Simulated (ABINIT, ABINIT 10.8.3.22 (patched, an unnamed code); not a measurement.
# BeTe (F-43m): G0W0 with ABINIT, start to end

Aim: the G0W0 gap of BeTe (F-43m) on LDA, step by step.

Method: LDA and many-body steps on it, plane waves, in ABINIT 10.8.3.22 (patched build).

The database entry behind the starting cell differs from later determinations by our own check (an axis about 1.5 % short against later determinations), so it need not match the best structure at ambient conditions.

### Step 1. The structure

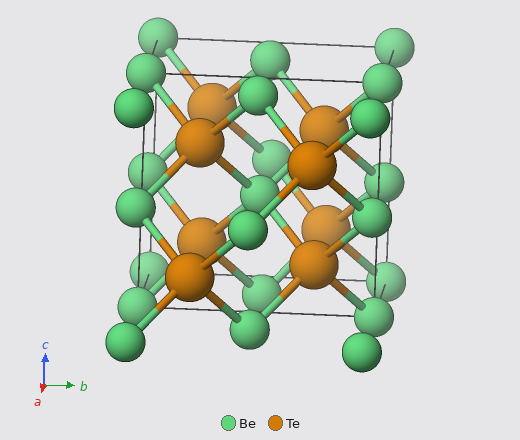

Start, viewed slightly off an axis; beryllium green, tellurium orange. 2×1×1 cells are drawn. This picture shows the conventional cell, with its axes. Bonds to atoms that aren't drawn are left out. Some periodic images of atoms are drawn too.

The cell and positions come from the Crystallography Open Database and are kept as given unless a step says otherwise. Spin-orbit coupling is left out unless a step names it.

### Step 2. Ground state

This step: ABINIT 10.8.3.22 (patched build); DFT, LDA, plane waves, norm-conserving pseudopotentials.

The ground-state density comes first.

File run.abi:

```
acell 3*1.0 Angstrom
rprim 
  0.000000000000 2.770000000000 2.770000000000
  2.770000000000 0.000000000000 2.770000000000
  2.770000000000 2.770000000000 -0.000000000000
ntypat 2
znucl 4 52
natom 2
typat 1 2
xred 
  0.000000000000 0.000000000000 0.000000000000
  0.250000000000 0.250000000000 0.250000000000
pp_dirpath "pseudos"
pseudos "Be.upf, Te.upf"
ecut 38
ngkpt 6 6 6
nshiftk 1
shiftk 0 0 0
kptopt 1
chksymbreak 0
nband 15
occopt 1
tolvrs 1e-10
nstep 60
prtwf 0
optforces 0
optstress 0
indata_prefix "in"
outdata_prefix "out"
tmpdata_prefix "tmp"
```

Run with:

```console
> abinit run.abi > log
```

Numbers of over 12 decimals in the logs are rounded to 6 here.

Output:

```text
.Version 10.8.3.22 of ABINIT. v10.8.2 released Aug 2026.

 Symmetries : space group F-4 3 m (#216); Bravais cF (face-center cubic)
================================================================================
 Values of the parameters that define the memory need of the present run
     intxc =       0    ionmov =       0      iscf =       7    lmnmax =       6
     lnmax =       6     mgfft =      45  mpssoang =       3    mqgrid =    3001
     natom =       2  nloc_mem =       1    nspden =       1   nspinor =       1
    nsppol =       1      nsym =      24    n1xccc =    2501    ntypat =       2
    occopt =       1   xclevel =       1
-    mband =          15        mffmem =           1         mkmem =          16
       mpw =        3224          nfft =       91125          nkpt =          16
================================================================================
  Rough estimation (10% accuracy) of disk space for files :
================================================================================

--------------------------------------------------------------------------------
------------- Echo of variables that govern the present computation ------------
--------------------------------------------------------------------------------
 -outvars: echo values of preprocessed input variables --------
            acell      1.8897261259E+00  1.8897261259E+00  1.8897261259E+00 Bohr

      chksymbreak           0
             ecut      3.80000000E+01 Hartree
-          fftalg         112

              ixc       -1012
              kpt      0.00000000E+00  0.00000000E+00  0.00000000E+00
                       1.66666667E-01  0.00000000E+00  0.00000000E+00
                       3.33333333E-01  0.00000000E+00  0.00000000E+00
                       5.00000000E-01  0.00000000E+00  0.00000000E+00
                       1.66666667E-01  1.66666667E-01  0.00000000E+00
                       3.33333333E-01  1.66666667E-01  0.00000000E+00
                       5.00000000E-01  1.66666667E-01  0.00000000E+00
                      -3.33333333E-01  1.66666667E-01  0.00000000E+00
                      -1.66666667E-01  1.66666667E-01  0.00000000E+00
   [... 5 further rows ...]
                      -3.33333333E-01  3.33333333E-01  1.66666667E-01
                      -3.33333333E-01  5.00000000E-01  1.66666667E-01
         kptrlatt        6    0    0      0    6    0      0    0    6
          kptrlen      4.44165564E+01
P           mkmem          16
            natom           2
            nband          15
            ngfft          45      45      45
             nkpt          16
            nstep          60
             nsym          24
           ntypat           2
              occ      2.000000  2.000000  2.000000  2.000000  2.000000  2.000000
                       2.000000  2.000000  2.000000  2.000000  0.000000  0.000000
[...]
optforces           0
        optstress           0
            prtwf           0
            rprim      0.0000000000E+00  2.7700000000E+00  2.7700000000E+00
[...]
spgroup         216

           tolvrs      1.00000000E-10

             xred      0.0000000000E+00  0.0000000000E+00  0.0000000000E+00
[...]
znucl        4.00000   52.00000

================================================================================

 chkinp: Checking input parameters for consistency.

================================================================================
== DATASET  1 ==================================================================
-   mpi_nproc: 1, omp_nthreads: -1 (-1 if OMP is not activated)

--- !DatasetInfo
iteration_state: {dtset: 1, }
dimensions: {natom: 2, nkpt: 16, mband: 15, nsppol: 1, nspinor: 1, nspden: 1, mpw: 3224, }
cutoff_energies: {ecut:  38.0, pawecutdg:  -1.0, }
electrons: {nelect:   2.00000000E+01, charge:   0.00000000E+00, occopt:   1.00000000E+00, tsmear:   1.00000000E-02, }

 Real(R)+Recip(G) space primitive vectors, cartesian coordinates (Bohr,Bohr^-1):
 R(1)=  0.0000000  5.2345414  5.2345414  G(1)= -0.0955194  0.0955194  0.0955194
 R(2)=  5.2345414  0.0000000  5.2345414  G(2)=  0.0955194 -0.0955194  0.0955194
 R(3)=  5.2345414  5.2345414  0.0000000  G(3)=  0.0955194  0.0955194 -0.0955194
 Unit cell volume ucvol=  2.8685730E+02 bohr^3
 Angles (23,13,12)=  6.00000000E+01  6.00000000E+01  6.00000000E+01 degrees

 getcut: wavevector=  0.0000  0.0000  0.0000  ngfft=  45  45  45
         ecut(hartree)=     38.000   => boxcut(ratio)=   2.14191

--- Pseudopotential description ------------------------------------------------
- Be Generated using ONCVPSP code by D. R. Hamann
-  4.00000   4.00000  180309                  znucl, zion, pspdat
12 -1012 1 -1 1358                            pspcod,pspxc,lmax,lloc,mmax
     nproj     2     2     0
  pspatm : epsatm=    2.74190561
         --- l  ekb(1:nproj) -->
[...]
pspatm: atomic psp has been read  and splines computed

- Te Generated using ONCVPSP code by D. R. Hamann
- 52.00000  16.00000  180309                  znucl, zion, pspdat
12 -1012 2 -1 1278                            pspcod,pspxc,lmax,lloc,mmax
     nproj     2     2     2
  pspatm : epsatm=   36.15519577
         --- l  ekb(1:nproj) -->
[...]
2   -5.964186   -1.845108
 pspatm: atomic psp has been read  and splines computed

   7.77942028E+02                                ecore*ucvol(ha*bohr**3)
--------------------------------------------------------------------------------

_setup2: Arith. and geom. avg. npw (full set) are    3210.606    3210.593

================================================================================

--- !BeginCycle
iteration_state: {dtset: 1, }
solver: {iscf: 7, nstep: 60, nline: 4, wfoptalg: 0, }
tolerances: {tolvrs: 1.00E-10, }

     iter   Etot(hartree)      deltaE(h)  residm     vres2
 ETOT  1  -118.44554838843    -1.184E+02 1.467E-01 4.483E+01
 ETOT  2  -118.48798351545    -4.244E-02 5.234E-02 1.461E+00
 ETOT  3  -118.48812336356    -1.398E-04 2.893E-03 1.229E-01
 ETOT  4  -118.48813217032    -8.807E-06 8.352E-04 2.726E-03
 ETOT  5  -118.48813226425    -9.393E-08 4.693E-05 5.802E-05
 ETOT  6  -118.48813226650    -2.245E-09 8.587E-05 1.434E-06
 ETOT  7  -118.48813226662    -1.284E-10 1.254E-05 9.383E-08
 ETOT  8  -118.48813226664    -1.749E-11 2.353E-05 2.895E-09
 ETOT  9  -118.48813226664     3.652E-12 3.257E-06 1.396E-11

 At SCF step    9       vres2   =  1.40E-11 < tolvrs=  1.00E-10 =>converged.

--- !ResultsGS
iteration_state: {dtset: 1, }
comment   : Summary of ground state results
lattice_vectors:
- [  0.0000000,   5.2345414,   5.2345414, ]
- [  5.2345414,   0.0000000,   5.2345414, ]
- [  5.2345414,   5.2345414,  -0.0000000, ]
lattice_lengths: [   7.40276,    7.40276,    7.40276, ]
lattice_angles: [ 60.000,  60.000,  60.000, ] # degrees, (23, 13, 12)
lattice_volume:   2.8685730E+02
convergence: {deltae:  3.652E-12, res2:  1.396E-11, residm:  3.257E-06, diffor:  0.000E+00, }
etotal    :  -1.18488132E+02
entropy   :   0.00000000E+00
fermie    :   1.64525466E-01
cartesian_stress_tensor: null
pressure_GPa: null
xred      :
- [  0.0000E+00,   0.0000E+00,   0.0000E+00, Be]
- [  2.5000E-01,   2.5000E-01,   2.5000E-01, Te]
cartesian_forces: null
force_length_stats: {min: null, max: null, mean: null, }

 Integrated electronic density in atomic spheres:
 ------------------------------------------------
 Atom  Sphere_radius  Integrated_density
    1        2.00000          3.06886850
    2        2.00000         12.03279433
================================================================================

 ----iterations are completed or convergence reached----

 Mean square residual over all n,k,spin=   23.896E-09; max=  32.568E-07
 reduced coordinates (array xred) for    2 atoms
       0.000000000000      0.000000000000      0.000000000000
       0.250000000000      0.250000000000      0.250000000000
 rms dE/dt=  0.0000E+00; max dE/dt=  0.0000E+00; dE/dt below (all hartree)
    1       0.000000000000      0.000000000000      0.000000000000
    2       0.000000000000      0.000000000000      0.000000000000

 cartesian coordinates (angstrom) at end:
    1      0.000000     0.000000     0.000000
    2      1.385000     1.385000     1.385000
 length scales=  1.889726125908  1.889726125908  1.889726125908 bohr
              =  1.000000000000  1.000000000000  1.000000000000 angstroms
 prteigrs : about to open file out_EIG
 Fermi (or HOMO) energy (hartree) =   0.16453   Average Vxc (hartree)=  -0.37225
 Eigenvalues (hartree) for nkpt=  16  k points:
 kpt#   1, nband= 15, wtk=  0.00463, kpt=  0.0000  0.0000  0.0000 (reduced coord)
  -3.46237   -1.16841   -1.16841   -1.16841   -1.16781   -1.16781   -0.30130    0.16453
   0.16453    0.16453    0.29684    0.29684    0.29684    0.31389    0.47521
 prteigrs : prtvol=0 or 1, do not print more k-points.

--- !EnergyTerms
iteration_state     : {dtset: 1, }
comment             : Components of total free energy in Hartree
kinetic             :  6.53410275475861E+01
hartree             :  2.94486241613877E+01
xc                  : -2.65996765728328E+01
Ewald energy        : -6.44626813141944E+01
psp_core            :  2.71194782355423E+00
local_psp           : -8.78257416496728E+01
non_local_psp       : -3.71016322624657E+01
total_energy        : -1.18488132266638E+02
total_energy_eV     : -3.22422633267236E+03
band_energy         : -1.87845725984796E+01

== END DATASET(S) ==============================================================
================================================================================

 -outvars: echo values of variables after computation  --------
           etotal     -1.1848813227E+02
            nband          15
             nkpt          16
          spgroup         216
 [... the other variables as echoed above ...]

 Calculation completed.
```

Elapsed: 24 s, on 1 MPI rank of Arm Neoverse V1, shared host; peak memory 0.08 GiB.

This step gave:

* total energy: -3224.2263 eV
* gap: 1.775 eV
* k of the valence top: 0, 0, 0
* k of the conduction bottom: 0.5, 0.5, 0
* least direct gap: 3.600 eV

The gap is indirect, with the least direct gap 1.83 eV higher.

### Step 3. Bands along the symmetry lines

Levels along a band path, at the cheap level, show where the edges lie and whether the meshes to come will hold them.

File run.abi:

```
acell 3*1.0 Angstrom
rprim 
  0.000000000000 2.770000000000 2.770000000000
  2.770000000000 0.000000000000 2.770000000000
  2.770000000000 2.770000000000 -0.000000000000
ntypat 2
znucl 4 52
natom 2
typat 1 2
xred 
  0.000000000000 0.000000000000 0.000000000000
  0.250000000000 0.250000000000 0.250000000000
pp_dirpath "pseudos"
pseudos "Be.upf, Te.upf"
ecut 38
iscf -2
irdden 1
kptopt 0
nkpt 50
kpt 
  0.00000000 0.00000000 0.00000000
  -0.06250000 -0.06250000 0.00000000
  -0.12500000 -0.12500000 0.00000000
  -0.18750000 -0.18750000 0.00000000
  -0.25000000 -0.25000000 0.00000000
  -0.31250000 -0.31250000 0.00000000
  -0.37500000 -0.37500000 0.00000000
  -0.43750000 -0.43750000 0.00000000
  -0.50000000 -0.50000000 0.00000000
  -0.48437500 -0.48437500 0.03125000
  -0.46875000 -0.46875000 0.06250000
  -0.45312500 -0.45312500 0.09375000
  -0.43750000 -0.43750000 0.12500000
  -0.42187500 -0.42187500 0.15625000
  -0.40625000 -0.40625000 0.18750000
  -0.39062500 -0.39062500 0.21875000
  -0.37500000 -0.37500000 0.25000000
  -0.37500000 0.00000000 0.37500000
  -0.32812500 0.00000000 0.32812500
  -0.28125000 0.00000000 0.28125000
  -0.23437500 0.00000000 0.23437500
  -0.18750000 0.00000000 0.18750000
  -0.14062500 0.00000000 0.14062500
  -0.09375000 0.00000000 0.09375000
  -0.04687500 0.00000000 0.04687500
  0.00000000 0.00000000 0.00000000
  0.00000000 0.00000000 0.06250000
  0.00000000 0.00000000 0.12500000
  0.00000000 0.00000000 0.18750000
  0.00000000 0.00000000 0.25000000
  0.00000000 0.00000000 0.31250000
  0.00000000 0.00000000 0.37500000
  0.00000000 0.00000000 0.43750000
  -0.00000000 -0.00000000 0.50000000
  -0.06250000 -0.03125000 0.46875000
  -0.12500000 -0.06250000 0.43750000
  -0.18750000 -0.09375000 0.40625000
  -0.25000000 -0.12500000 0.37500000
  -0.31250000 -0.15625000 0.34375000
  -0.37500000 -0.18750000 0.31250000
  -0.43750000 -0.21875000 0.28125000
  -0.50000000 -0.25000000 0.25000000
  -0.50000000 -0.28125000 0.21875000
  -0.50000000 -0.31250000 0.18750000
  -0.50000000 -0.34375000 0.15625000
  -0.50000000 -0.37500000 0.12500000
  -0.50000000 -0.40625000 0.09375000
  -0.50000000 -0.43750000 0.06250000
  -0.50000000 -0.46875000 0.03125000
  -0.50000000 -0.50000000 0.00000000
istwfk *1
nband 17
nbdbuf 2
tolwfr 1e-08
nstep 40
prtwf 0
prtvol 0
indata_prefix "in"
outdata_prefix "out"
tmpdata_prefix "tmp"
```

Run with:

```console
> abinit run.abi > log
```

Output:

```text
.Version 10.8.3.22 of ABINIT. v10.8.2 released Aug 2026.

 Symmetries : space group F-4 3 m (#216); Bravais cF (face-center cubic)
[... echo of the input left out ...]
== DATASET  1 ==================================================================
-   mpi_nproc: 1, omp_nthreads: -1 (-1 if OMP is not activated)

--- !DatasetInfo
iteration_state: {dtset: 1, }
dimensions: {natom: 2, nkpt: 50, mband: 17, nsppol: 1, nspinor: 1, nspden: 1, mpw: 3250, }
cutoff_energies: {ecut:  38.0, pawecutdg:  -1.0, }
electrons: {nelect:   2.00000000E+01, charge:   0.00000000E+00, occopt:   1.00000000E+00, tsmear:   1.00000000E-02, }

 Real(R)+Recip(G) space primitive vectors, cartesian coordinates (Bohr,Bohr^-1):
 R(1)=  0.0000000  5.2345414  5.2345414  G(1)= -0.0955194  0.0955194  0.0955194
 R(2)=  5.2345414  0.0000000  5.2345414  G(2)=  0.0955194 -0.0955194  0.0955194
 R(3)=  5.2345414  5.2345414  0.0000000  G(3)=  0.0955194  0.0955194 -0.0955194
 Unit cell volume ucvol=  2.8685730E+02 bohr^3
 Angles (23,13,12)=  6.00000000E+01  6.00000000E+01  6.00000000E+01 degrees

 getcut: wavevector=  0.0000  0.0000  0.0000  ngfft=  45  45  45
         ecut(hartree)=     38.000   => boxcut(ratio)=   2.14191

--- Pseudopotential description ------------------------------------------------
- Be Generated using ONCVPSP code by D. R. Hamann
-  4.00000   4.00000  180309                  znucl, zion, pspdat
12 -1012 1 -1 1358                            pspcod,pspxc,lmax,lloc,mmax
     nproj     2     2     0
  pspatm : epsatm=    2.74190561
         --- l  ekb(1:nproj) -->
             0   -6.571987   -2.339039
             1   -2.528806   -0.553493
 pspatm: atomic psp has been read  and splines computed

- Te Generated using ONCVPSP code by D. R. Hamann
- 52.00000  16.00000  180309                  znucl, zion, pspdat
12 -1012 2 -1 1278                            pspcod,pspxc,lmax,lloc,mmax
     nproj     2     2     2
  pspatm : epsatm=   36.15519577
         --- l  ekb(1:nproj) -->
             0    6.378114    0.800275
[...]
pspatm: atomic psp has been read  and splines computed

--------------------------------------------------------------------------------

================================================================================
 prteigrs : about to open file out_EIG
 Non-SCF case, kpt    1 (  0.00000  0.00000  0.00000), residuals and eigenvalues=
  3.05E-09  8.54E-10  2.82E-09  3.42E-09  1.83E-09  6.73E-09  4.49E-09  1.34E-09
  3.97E-09  9.45E-09  1.25E-09  2.16E-09  4.61E-09  3.20E-09  2.07E-09  1.33E-06
  6.03E-06
 -3.4624E+00 -1.1684E+00 -1.1684E+00 -1.1684E+00 -1.1678E+00 -1.1678E+00
 -3.0130E-01  1.6453E-01  1.6453E-01  1.6453E-01  2.9684E-01  2.9684E-01
  2.9684E-01  3.1389E-01  4.7521E-01  5.5642E-01  5.5644E-01
 Non-SCF case, kpt    2 ( -0.06250 -0.06250  0.00000), residuals and eigenvalues=
[...]
Non-SCF case, kpt    3 ( -0.12500 -0.12500  0.00000), residuals and eigenvalues=
[...]
1.69E-04
[...]
3.3459E-01  3.5196E-01  4.6561E-01  5.0835E-01  5.6642E-01
[...]
Non-SCF case, kpt   49 ( -0.50000 -0.46875  0.03125), residuals and eigenvalues=
[...]
5.2927E-01  5.2953E-01  5.9539E-01  6.4913E-01  6.7390E-01
 Non-SCF case, kpt   50 ( -0.50000 -0.50000  0.00000), residuals and eigenvalues=
[...]
-3.4624E+00 -1.1685E+00 -1.1681E+00 -1.1681E+00 -1.1679E+00 -1.1677E+00
 -2.2902E-01 -3.1177E-02  6.1010E-02  6.1010E-02  2.2975E-01  2.6117E-01
  5.3267E-01  5.3267E-01  5.9817E-01  6.5948E-01  6.7935E-01

--- !ResultsGS
iteration_state: {dtset: 1, }
comment   : Summary of ground state results
lattice_vectors:
- [  0.0000000,   5.2345414,   5.2345414, ]
- [  5.2345414,   0.0000000,   5.2345414, ]
- [  5.2345414,   5.2345414,  -0.0000000, ]
lattice_lengths: [   7.40276,    7.40276,    7.40276, ]
lattice_angles: [ 60.000,  60.000,  60.000, ] # degrees, (23, 13, 12)
lattice_volume:   2.8685730E+02
convergence: {deltae:  0.000E+00, res2:  0.000E+00, residm:  9.999E-09, diffor:  0.000E+00, }
etotal    :  -1.18488132E+02
entropy   :   0.00000000E+00
fermie    :   1.64525466E-01
cartesian_stress_tensor: null
pressure_GPa: null
xred      :
- [  0.0000E+00,   0.0000E+00,   0.0000E+00, Be]
- [  2.5000E-01,   2.5000E-01,   2.5000E-01, Te]
cartesian_forces: null
force_length_stats: {min: null, max: null, mean: null, }

 Integrated electronic density in atomic spheres:
 ------------------------------------------------
 Atom  Sphere_radius  Integrated_density
[...]
================================================================================

 ----iterations are completed or convergence reached----

 Mean square residual over all n,k,spin=   43.780E-10; max=  99.994E-10
 reduced coordinates (array xred) for    2 atoms
       0.000000000000      0.000000000000      0.000000000000
       0.250000000000      0.250000000000      0.250000000000

 cartesian coordinates (angstrom) at end:
    1      0.000000     0.000000     0.000000
    2      1.385000     1.385000     1.385000
 length scales=  1.889726125908  1.889726125908  1.889726125908 bohr
              =  1.000000000000  1.000000000000  1.000000000000 angstroms
 prteigrs : about to open file out_EIG
 Eigenvalues (hartree) for nkpt=  50  k points:
 kpt#   1, nband= 17, wtk=  1.00000, kpt=  0.0000  0.0000  0.0000 (reduced coord)
[...]
kpt#   2, nband= 17, wtk=  1.00000, kpt= -0.0625 -0.0625  0.0000 (reduced coord)
[...]
kpt#   3, nband= 17, wtk=  1.00000, kpt= -0.1250 -0.1250  0.0000 (reduced coord)
[...]
kpt#  49, nband= 17, wtk=  1.00000, kpt= -0.5000 -0.4687  0.0313 (reduced coord)
[...]
0.67390
 kpt#  50, nband= 17, wtk=  1.00000, kpt= -0.5000 -0.5000  0.0000 (reduced coord)
  -3.46241   -1.16847   -1.16810   -1.16810   -1.16790   -1.16769   -0.22902   -0.03118
   0.06101    0.06101    0.22975    0.26117    0.53267    0.53267    0.59817    0.65948
   0.67935

== END DATASET(S) ==============================================================
================================================================================

 -outvars: echo values of variables after computation  --------
            nband          17
             nkpt          50
          spgroup         216
 [... the other variables as echoed above ...]

 Calculation completed.
```

Elapsed: 38 s, on 1 MPI rank; peak memory 0.1 GiB.

This step gave:

* gap: 1.775 eV
* k of the valence top: 0, 0, 0
* k of the conduction bottom: -0.5, -0.5, 0
* least direct gap: 3.600 eV

The gap is 1.775 eV, as in the run before at this level.

The electronic bands at the labelled points (eV, zero at the top of the highest filled band):

| point | band 7 | band 8 | band 9 | band 10 | band 11 | band 12 | band 13 | band 14 |
| --- | --- | --- | --- | --- | --- | --- | --- | --- |
| Γ | -12.68 | 0.00 | 0.00 | 0.00 | 3.60 | 3.60 | 3.60 | 4.06 |
| X | -10.71 | -5.33 | -2.82 | -2.82 | 1.77 | 2.63 | 10.02 | 10.02 |
| U | -10.73 | -4.93 | -4.16 | -2.38 | 2.60 | 5.31 | 8.10 | 8.44 |
| jump to K | -10.73 | -4.93 | -4.16 | -2.38 | 2.60 | 5.31 | 8.10 | 8.44 |
| Γ | -12.68 | 0.00 | 0.00 | 0.00 | 3.60 | 3.60 | 3.60 | 4.06 |
| L | -11.23 | -5.83 | -1.20 | -1.20 | 3.21 | 4.59 | 4.59 | 7.77 |
| W | -10.67 | -4.72 | -3.96 | -3.45 | 5.26 | 5.52 | 5.66 | 6.47 |
| X | -10.71 | -5.33 | -2.82 | -2.82 | 1.77 | 2.63 | 10.02 | 10.02 |

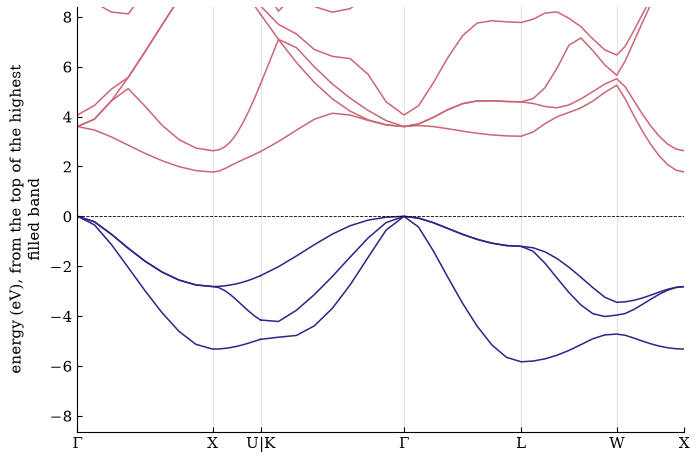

Electronic bands along the path; lines of filled and empty bands in two colours.

[end of part 1 of 2]

[Paths, hosts, dates, memory and timing lines, banners, echoed tables and standing remarks are left out of the program output.]

[Logs are printed without paths, hosts, clocks, repeated set-up lines and the standing remarks that a program may print on its own settings, such as how far it seeks lower states.]

[Runs of the session that timed out or met a known fault of the program may be left out.]

[Hosts, paths, dates, database ids (printed as entryN), source tags and the programs' standing remarks are cut or masked in the printed files.]

[G0W0 gaps are taken among the corrected bands and points alone; a level outside them can change the order at an edge.]

[Where the unnamed code stands beside ABINIT at settings called matched, ABINIT's density can come from a denser mesh and the files from another edition; pairs whose starting gaps differed by over 0.03 eV were left out, so agreement reads better than it is.]
